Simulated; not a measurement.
# How much light does one layer of GaS absorb?

A sheet of GaS, a = 3.629 Å in the plane. Its cell was built from a single layer of GaSe, with all Se replaced by S. The program computed the response with LDA, for independent particles, on a mesh of 27 × 27 × 1 k-points, with Gaussian lines of 0.17 eV full width. The curve is for a free sheet in a vacuum, with light falling on it at a right angle.

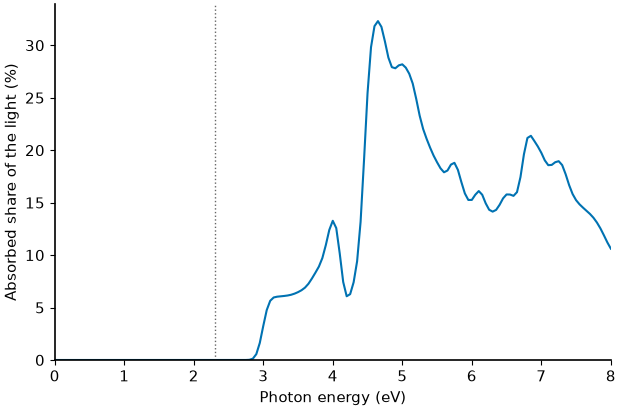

The dotted line marks the smallest vertical gap on the mesh, 2.30 eV. Absorption sets in only near 2.9 eV, since the transitions below are too weak for a field in the plane. In the range drawn absorption is strongest at 4.7 eV, where the sheet takes up 32.3 % of the light. The first maximum lies at 4.0 eV with 13.3 %. At 3 eV it absorbs 3.2 %.

The attraction between electron and hole, which binds excitons especially strongly in sheets, is left out. Local fields are left out too. LDA as a rule gives too small a gap, which the missing attraction, strong in sheets, offsets in part.

Run time: 45 s on 4 threads of Arm Neoverse V2, shared host (SCF and optical response, LDA, GaS, 4 atoms, k-mesh 14×14×1, cutoff 420 eV, dense mesh 27×27×1).
